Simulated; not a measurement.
# C₂H₆BCl: one molecule under many settings, part 2 of 2

Gaussian basis; the settings change from run to run. Earlier steps stand in the parts before.

## Step 7: wB97/ANO-RCC-VTZP

Options: the search for lower states set to full.

Contents of in.yaml:

```yaml
crystal:
  periodic: [false, false, false]
  atoms:
    - {symbol: C, position_ang: [-0.252210, 1.087469, -0.819171]}
    - {symbol: B, position_ang: [-0.370113, -0.324232, -0.171722]}
    - {symbol: C, position_ang: [0.569388, -0.844559, 0.956349]}
    - {symbol: Cl, position_ang: [-1.649734, -1.402011, -0.752568]}
    - {symbol: H, position_ang: [0.764161, 1.486384, -0.772971]}
    - {symbol: H, position_ang: [-0.876325, 1.767671, -0.222265]}
    - {symbol: H, position_ang: [-0.625010, 1.138165, -1.842877]}
    - {symbol: H, position_ang: [0.114052, -1.597228, 1.601116]}
    - {symbol: H, position_ang: [1.425604, -1.327130, 0.463702]}
    - {symbol: H, position_ang: [0.983386, -0.035528, 1.563307]}
basis:
  gaussian: {orbitals: ANO-RCC-VTZP}
hamiltonian: {xc: {name: wB97}}
scf: {lower_state_search: full}
output: {forces: true}
```

Started as:

```bash
> dft run in.yaml --threads 4 --pin off --events-out ev --progress --plain --max-ram 10444MiB
```

Log (excerpt; [...] marks lines left out):

```text
Functional definition: wB97
  name "wB97"
  cite "Chai & Head-Gordon, J. Chem. Phys. 128, 084106 (2008) doi:10.1063/1.2834918"
  cite "Becke, J. Chem. Phys. 107, 8554 (1997) doi:10.1063/1.475007"
[...]
  # The coefficients of nought are those of the uniform gas.
[...]
      + integral(e_c_pw_opposite_spin*poly(b97_u_opposite, 1, cos1, cos2, cos3, cos4))
1377 factors; their error is unknown
519 factors; integrals over basis functions are off by at most 3.2e-5 eV
[...]
mean field -15413.57854274 eV, -566.4385637471 hartree, gradient 4.2e-5 eV, S^2 0.000000; 0 other end points of the search recorded, 0 dependent functions left out
[...]
reference -15413.57852791 eV, -566.4385632018 hartree; 20, 20 occupied and 188, 188 virtual orbitals, 1377 factors
Total energy: -15413.57852791 eV, -566.4385632018 hartree
Relativity: scalar
Atom 0 at    -0.252210     1.087469    -0.819171 Å, force     0.001847     0.218756    -0.055068 eV/Å
Atom 1 at    -0.370113    -0.324232    -0.171722 Å, force    -0.077306    -0.062737    -0.031764 eV/Å
Atom 2 at     0.569388    -0.844559     0.956349 Å, force     0.169881    -0.078859     0.129267 eV/Å
Atom 3 at    -1.649734    -1.402011    -0.752568 Å, force    -0.052196    -0.044440    -0.024500 eV/Å
Atom 4 at     0.764161     1.486384    -0.772971 Å, force    -0.012448    -0.011597    -0.004188 eV/Å
Atom 5 at    -0.876325     1.767671    -0.222265 Å, force     0.021506    -0.039241    -0.017066 eV/Å
Atom 6 at    -0.625010     1.138165    -1.842877 Å, force     0.009780    -0.010128     0.007656 eV/Å
Atom 7 at     0.114052    -1.597228     1.601116 Å, force    -0.004546     0.015427    -0.006564 eV/Å
Atom 8 at     1.425604    -1.327130     0.463702 Å, force    -0.043292     0.022453     0.009524 eV/Å
Atom 9 at     0.983386    -0.035528     1.563307 Å, force    -0.013225    -0.009633    -0.007296 eV/Å
Dipole moment:     0.260059     0.219086     0.117989 e Å
```

Wall time 12 s (4 threads of Arm Neoverse V1, shared host); peak memory 0.59 GiB.

Largest force 0.228 eV/Å, dipole 1.73 D.

## Step 8: revPBE0/def2-TZVPD

This run has coordinates scaled by 1.25, density fitting with cc-pVTZ-jkfit, D3(BJ) dispersion.

Contents of in.yaml:

```yaml
crystal:
  periodic: [false, false, false]
  atoms:
    - {symbol: C, position_ang: [-0.315262, 1.359336, -1.023964]}
    - {symbol: B, position_ang: [-0.462642, -0.405290, -0.214652]}
    - {symbol: C, position_ang: [0.711735, -1.055698, 1.195436]}
    - {symbol: Cl, position_ang: [-2.062167, -1.752514, -0.940710]}
    - {symbol: H, position_ang: [0.955201, 1.857980, -0.966214]}
    - {symbol: H, position_ang: [-1.095406, 2.209588, -0.277831]}
    - {symbol: H, position_ang: [-0.781262, 1.422706, -2.303596]}
    - {symbol: H, position_ang: [0.142565, -1.996535, 2.001395]}
    - {symbol: H, position_ang: [1.782005, -1.658913, 0.579628]}
    - {symbol: H, position_ang: [1.229232, -0.044409, 1.954134]}
basis:
  gaussian: {orbitals: def2-TZVPD, fitting: {mean_field: cc-pVTZ-jkfit}}
hamiltonian: {xc: {name: revPBE0}, dispersion: d3bj}
output: {forces: true}
```

Same command.

Log (excerpt; [...] marks lines left out):

```text
Functional definition: revPBE0
  name "revPBE0"
  cite "Zhang & Yang, Phys. Rev. Lett. 80, 890 (1998) doi:10.1103/PhysRevLett.80.890"
  cite "Adamo & Barone, J. Chem. Phys. 110, 6158 (1999) doi:10.1063/1.478522"
  cite "Perdew, Burke & Ernzerhof, Phys. Rev. Lett. 77, 3865 (1996) doi:10.1103/PhysRevLett.77.3865"
[...]
538 factors; integrals over basis functions are off by at most 4.1e-1 eV
[...]
mean field -15362.65717288 eV, -564.5672379204 hartree, gradient 2.6e-5 eV, S^2 0.000000; 0 other end points of the search recorded, 0 dependent functions left out
[...]
reference -15362.65723355 eV, -564.5672401499 hartree; 20, 20 occupied and 191, 191 virtual orbitals, 538 factors
Total energy: -15363.05091231 eV, -564.5817075776 hartree
Atom 0 at    -0.315262     1.359336    -1.023964 Å, force    -0.402639     0.885531     0.022583 eV/Å
Atom 1 at    -0.462642    -0.405290    -0.214652 Å, force     0.461628     0.392012     0.213231 eV/Å
Atom 2 at     0.711735    -1.055698     1.195436 Å, force     0.777009    -0.569396     0.142926 eV/Å
Atom 3 at    -2.062167    -1.752514    -0.940710 Å, force     2.776969     2.338736     1.260205 eV/Å
Atom 4 at     0.955201     1.857980    -0.966214 Å, force    -4.132689    -1.800742    -0.157268 eV/Å
Atom 5 at    -1.095406     2.209588    -0.277831 Å, force     2.474331    -2.792190    -2.349259 eV/Å
Atom 6 at    -0.781262     1.422706    -2.303596 Å, force     1.559954    -0.347646     4.274441 eV/Å
Atom 7 at     0.142565    -1.996535     2.001395 Å, force     1.781849     3.180993    -2.745654 eV/Å
Atom 8 at     1.782005    -1.658913     0.579628 Å, force    -3.470150     1.943769     1.901639 eV/Å
Atom 9 at     1.229232    -0.044409     1.954134 Å, force    -1.826262    -3.231067    -2.562843 eV/Å
Dipole moment:     0.448886     0.378168     0.203765 e Å
```

It took 1.8 s on 4 threads of Arm Neoverse V1, shared host; peak memory 0.29 GiB.

Largest force 4.564 eV/Å, dipole 2.98 D.

## Step 9: revPBE/def2-TZVPP

Options: coordinates scaled by 0.96, density fitting with def2-universal-jkfit, D3(BJ) dispersion.

Contents of in.yaml:

```yaml
crystal:
  periodic: [false, false, false]
  atoms:
    - {symbol: C, position_ang: [-0.242121, 1.043970, -0.786404]}
    - {symbol: B, position_ang: [-0.355309, -0.311263, -0.164853]}
    - {symbol: C, position_ang: [0.546613, -0.810776, 0.918095]}
    - {symbol: Cl, position_ang: [-1.583744, -1.345931, -0.722465]}
    - {symbol: H, position_ang: [0.733595, 1.426929, -0.742052]}
    - {symbol: H, position_ang: [-0.841272, 1.696964, -0.213374]}
    - {symbol: H, position_ang: [-0.600010, 1.092638, -1.769162]}
    - {symbol: H, position_ang: [0.109490, -1.533339, 1.537071]}
    - {symbol: H, position_ang: [1.368580, -1.274045, 0.445154]}
    - {symbol: H, position_ang: [0.944051, -0.034106, 1.500775]}
basis:
  gaussian: {orbitals: def2-TZVPP, fitting: {mean_field: def2-universal-jkfit}}
hamiltonian: {xc: {name: revPBE}, dispersion: d3bj}
output: {forces: true}
```

Launched as before.

Log (excerpt; [...] marks lines left out):

```text
Functional definition: revPBE
  name "revPBE"
  cite "Zhang & Yang, Phys. Rev. Lett. 80, 890 (1998) doi:10.1103/PhysRevLett.80.890"
  cite "Perdew, Burke & Ernzerhof, Phys. Rev. Lett. 77, 3865 (1996) doi:10.1103/PhysRevLett.77.3865"
[...]
461 factors; integrals over basis functions are off by at most 1.4e0 eV
[...]
mean field -15370.25890883 eV, -564.8465965636 hartree, gradient 1.5e-5 eV, S^2 0.000000; 0 other end points of the search recorded, 0 dependent functions left out
[...]
reference -15370.25895998 eV, -564.8465984434 hartree; 20, 20 occupied and 199, 199 virtual orbitals, 461 factors
Total energy: -15370.75844785 eV, -564.8649542843 hartree
Atom 0 at    -0.242121     1.043970    -0.786404 Å, force     0.203926     0.137401    -0.239711 eV/Å
Atom 1 at    -0.355309    -0.311263    -0.164853 Å, force    -0.013385    -0.009728    -0.003468 eV/Å
Atom 2 at     0.546613    -0.810776     0.918095 Å, force     0.017944     0.043180     0.337733 eV/Å
Atom 3 at    -1.583744    -1.345931    -0.722465 Å, force    -1.725228    -1.453712    -0.783982 eV/Å
Atom 4 at     0.733595     1.426929    -0.742052 Å, force     1.733004     0.741636     0.073906 eV/Å
Atom 5 at    -0.841272     1.696964    -0.213374 Å, force    -1.025529     1.156335     0.981506 eV/Å
Atom 6 at    -0.600010     1.092638    -1.769162 Å, force    -0.647018     0.142743    -1.773718 eV/Å
Atom 7 at     0.109490    -1.533339     1.537071 Å, force    -0.740263    -1.317753     1.137315 eV/Å
Atom 8 at     1.368580    -1.274045     0.445154 Å, force     1.439354    -0.801793    -0.792750 eV/Å
Atom 9 at     0.944051    -0.034106     1.500775 Å, force     0.757195     1.361692     1.063168 eV/Å
Dipole moment:     0.206166     0.173717     0.093534 e Å
```

Wall time 1.4 s (4 threads of Arm Neoverse V1, shared host).

Largest force 2.388 eV/Å, dipole 1.37 D.

## Step 10: wPBEh/STO-3G

Options: unrestricted orbitals, high accuracy.

Contents of in.yaml:

```yaml
crystal:
  periodic: [false, false, false]
  atoms:
    - {symbol: C, position_ang: [-0.252210, 1.087469, -0.819171]}
    - {symbol: B, position_ang: [-0.370113, -0.324232, -0.171722]}
    - {symbol: C, position_ang: [0.569388, -0.844559, 0.956349]}
    - {symbol: Cl, position_ang: [-1.649734, -1.402011, -0.752568]}
    - {symbol: H, position_ang: [0.764161, 1.486384, -0.772971]}
    - {symbol: H, position_ang: [-0.876325, 1.767671, -0.222265]}
    - {symbol: H, position_ang: [-0.625010, 1.138165, -1.842877]}
    - {symbol: H, position_ang: [0.114052, -1.597228, 1.601116]}
    - {symbol: H, position_ang: [1.425604, -1.327130, 0.463702]}
    - {symbol: H, position_ang: [0.983386, -0.035528, 1.563307]}
basis:
  gaussian: {orbitals: STO-3G}
magnetization: {spin_polarized: true, initial_magnetization: 0}
hamiltonian: {xc: {name: wPBEh}}
accuracy: high
output: {forces: true}
```

Same command.

Log (excerpt; [...] marks lines left out):

```text
Functional definition: wPBEh
  name "wPBEh"
  cite "Heyd, Scuseria & Ernzerhof, J. Chem. Phys. 118, 8207 (2003) doi:10.1063/1.1564060"
  cite "Krukau, Vydrov, Izmaylov & Scuseria, J. Chem. Phys. 125, 224106 (2006) doi:10.1063/1.2404663"
  cite "Heyd & Scuseria, J. Chem. Phys. 120, 7274 (2004) doi:10.1063/1.1668634"
  cite "Ernzerhof & Perdew, J. Chem. Phys. 109, 3313 (1998) doi:10.1063/1.476928"
  cite "Perdew, Burke & Ernzerhof, Phys. Rev. Lett. 77, 3865 (1996) doi:10.1103/PhysRevLett.77.3865"
  parent pbe
[...]
605 factors; integrals over basis functions are off by at most 2.0e-8 eV
84 factors; integrals over basis functions are off by at most 4.6e-10 eV
[...]
mean field -15195.97609338 eV, -558.4418212293 hartree, gradient 9.4e-8 eV, S^2 0.000000; 0 other end points of the search recorded, 0 dependent functions left out
[...]
Atom 0 at    -0.252210     1.087469    -0.819171 Å, force    -0.024355     0.222097     0.123542 eV/Å
Atom 1 at    -0.370113    -0.324232    -0.171722 Å, force     0.129298     0.111277     0.062550 eV/Å
Atom 2 at     0.569388    -0.844559     0.956349 Å, force     0.257926    -0.030674    -0.022685 eV/Å
Atom 3 at    -1.649734    -1.402011    -0.752568 Å, force    -0.426826    -0.360106    -0.194611 eV/Å
Atom 4 at     0.764161     1.486384    -0.772971 Å, force     0.158488     0.012245    -0.044028 eV/Å
Atom 5 at    -0.876325     1.767671    -0.222265 Å, force    -0.086532     0.127076     0.057700 eV/Å
Atom 6 at    -0.625010     1.138165    -1.842877 Å, force    -0.024671    -0.013537    -0.210055 eV/Å
Atom 7 at     0.114052    -1.597228     1.601116 Å, force    -0.112086    -0.101494     0.145792 eV/Å
Atom 8 at     1.425604    -1.327130     0.463702 Å, force     0.133222    -0.085414    -0.033505 eV/Å
Atom 9 at     0.983386    -0.035528     1.563307 Å, force    -0.004465     0.118530     0.115300 eV/Å
Dipole moment:     0.300410     0.253066     0.136228 e Å
```

Run time: 1.9 s. Hardware: 4 threads of Arm Neoverse V1, shared host.

Largest force 0.591 eV/Å, dipole 2.00 D, ⟨S²⟩ 0.000.

## Step 11: The runs in one table

```
               level  charge  multiplicity              geometry  functions  energy (eV)   time
    PBE/ANO-RCC-VTZP       0             1               relaxed        208   -15404.760  2.6 s
   PBEsol/cc-pVTZ-DK       0             1                shaken        208   -15371.940  1.9 s
       SVWN5/pcseg-2       0             1  scaled, point charge        208   -15302.947  1.2 s
    SPW92/def2-TZVPD       1             2               relaxed        211   -15294.443   13 s
B2GP-PLYP/def2-TZVPP       0             1                scaled        219   -15363.159    6 s
   wB97/ANO-RCC-VTZP       0             1               relaxed        208   -15413.579   12 s
  revPBE0/def2-TZVPD       0             1                scaled        211   -15363.051  1.8 s
   revPBE/def2-TZVPP       0             1                scaled        219   -15370.758  1.4 s
        wPBEh/STO-3G       0             1               relaxed         30   -15195.976  1.9 s
```

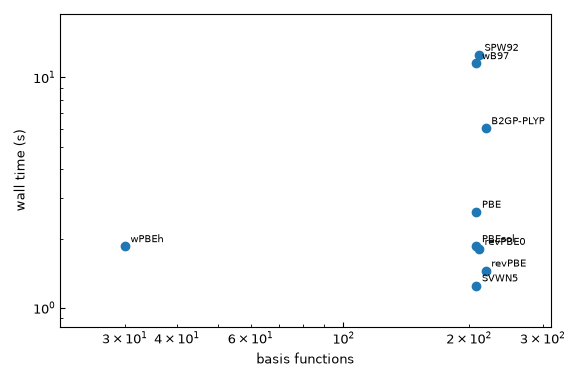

Wall time against the number of basis functions (shared host).

## Step 12: What came out

This closing draws on all 2 parts.

| quantity | value |
| --- | --- |
| runs | 9 |
| quickest | SVWN5/pcseg-2, 1.2 s |
| slowest | SPW92/def2-TZVPD, 13 s |
| spread of total energies, same state and geometry | 217.6 eV |
| dipole, same state and geometry | 1.73 to 2.00 D |

What this shows: SPW92/def2-TZVPD took 10 times as long as SVWN5/pcseg-2. The jobs differ in tasks and options as well as level. The totals spread over 218 eV; they can't be compared across methods or bases. Some of these runs are scalar-relativistic and others not, which shifts the totals of all-electron atoms past neon by eV; core potentials, where a basis has them, take the core out of the total altogether. At the PBE0-D4/def2-TZVP geometry and in the same state, runs without warnings or point charges leave forces up to 0.59 eV/Å (wPBEh/STO-3G), against 4.6 eV/Å where the atoms were moved.
